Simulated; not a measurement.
**Single-point calculation, with input and output: C$_{2}$H$_{5}$NSi**

The run: single-point calculation of C$_{2}$H$_{5}$NSi. Method and program: RKS wB97M-V/def2-TZVPP.

The geometry is a minimum found at another level. The geometry comes from this level: PBE0-D4/def2-TZVP.

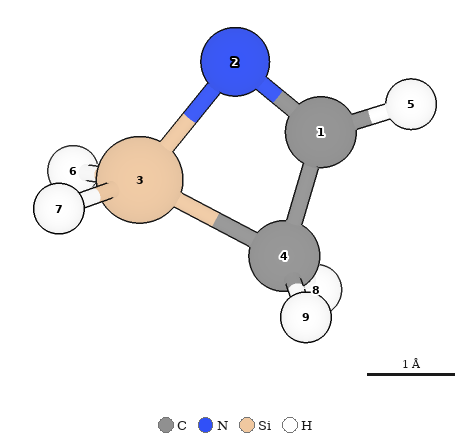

The structure as given in the input (ball-and-stick view, seen at a tilt; atoms are numbered from 1 in the order of the input). Bond lengths as drawn: C–C 1.52 Å, C–H 1.09 to 1.10 Å, C–N 1.28 Å, C–Si 1.89 Å, H–Si 1.49 Å and N–Si 1.78 Å.

### Input file
```yaml
crystal:
  periodic: [false, false, false]
  atoms:
    - {symbol: C, position_ang: [0.236111, -0.881373, -0.757574]}
    - {symbol: N, position_ang: [0.664696, 0.169588, -1.354651]}
    - {symbol: Si, position_ang: [0.136512, 1.139531, 0.045328]}
    - {symbol: C, position_ang: [-0.368183, -0.591868, 0.604987]}
    - {symbol: H, position_ang: [0.307054, -1.882955, -1.201828]}
    - {symbol: H, position_ang: [-0.941896, 2.121021, -0.242280]}
    - {symbol: H, position_ang: [1.230417, 1.820485, 0.786076]}
    - {symbol: H, position_ang: [-1.429400, -0.836963, 0.683265]}
    - {symbol: H, position_ang: [0.164691, -1.057456, 1.436667]}
basis:
  gaussian: {orbitals: def2-TZVPP}
hamiltonian: {xc: {name: wB97M-V}}
```

Machine: 2 threads of Arm Neoverse V2, 23 GiB of memory available, shared host.

Command:
```bash
dft run in.yaml --threads 2 --pin off --events-out ev --progress --plain --max-ram 4352MiB
```

### Output
```
Functional definition: wB97M-V
  name "wB97M-V"
  cite "Mardirossian & Head-Gordon, J. Chem. Phys. 144, 214110 (2016) doi:10.1063/1.4952647"
  cite "Becke, J. Chem. Phys. 107, 8554 (1997) doi:10.1063/1.475007"
  cite "Vydrov & Van Voorhis, J. Chem. Phys. 133, 244103 (2010) doi:10.1063/1.3521275"
  # Of w^i u^j: cxij and so on, Table III.
  parameter omega = 0.3/bohr
  parameter cx = 0.15
  parameter cx01 = 1.007
  parameter cx10 = 0.259
  parameter css00 = 0.443
  parameter css04 = -1.437
  parameter css10 = -4.535
  parameter css20 = -3.390
  parameter css43 = 4.278
  parameter cos00 = 1.000
  parameter cos10 = 1.358
  parameter cos20 = 2.924
  parameter cos21 = -8.812
  parameter cos60 = -1.390
  parameter cos61 = 9.142
  parameter b = 6.0
  parameter c = 0.01
  gx(w, u) = 1 - cx + cx01*u + cx10*w
  gss(w, u) = css00 + css04*u^4 + css10*w + css20*w^2 + css43*w^4*u^3
  gos(w, u) = cos00 + cos10*w + (cos20 + cos21*u)*w^2 + (cos60 + cos61*u)*w^6
  exchange = spin_sum(e_x_unif_sr(omega)*gx(b97_w, b97_u_x)) + cx*exact_x_sr(omega) + exact_x_lr(omega)
  correlation = spin_sum(e_c_pw_mod_same_spin*gss(b97_w, b97_u_same))
      + integral(e_c_pw_mod_opposite_spin*gos(b97_w_opposite, b97_u_opposite)) + vv10(b, c)
1101 factors; their error is unknown
265 factors; integrals over basis functions are off by at most 9.5e-6 eV
mean field evaluation 1: about -11516.4711 eV, gradient 5.0e1 eV
mean field evaluation 2: about -11517.2155 eV, gradient 4.7e1 eV
mean field evaluation 4: about -11521.6749 eV, gradient 2.9e0 eV
mean field evaluation 8: about -11521.7054 eV, gradient 1.3e-1 eV
mean field evaluation 16: about -11521.6997 eV, gradient 2.1e-4 eV
mean field -11521.69973628 eV, -423.4146556198 hartree, gradient 8.3e-6 eV, S^2 0.000000; 0 other end points of the search recorded, 0 dependent functions left out
reference -11521.69978398 eV, -423.4146573726 hartree; 19, 19 occupied and 186, 186 virtual orbitals, 1101 factors
Total energy: -11521.69978398 eV, -423.4146573726 hartree
```

### Summary

| quantity | value |
| --- | --- |
| outcome | converged |
| total energy | −11521.6998 eV |
| SCF solution under orbital rotations | stable |
| wall time | 8 s (CPU time 15 s) |
| peak memory | 0.43 GiB |
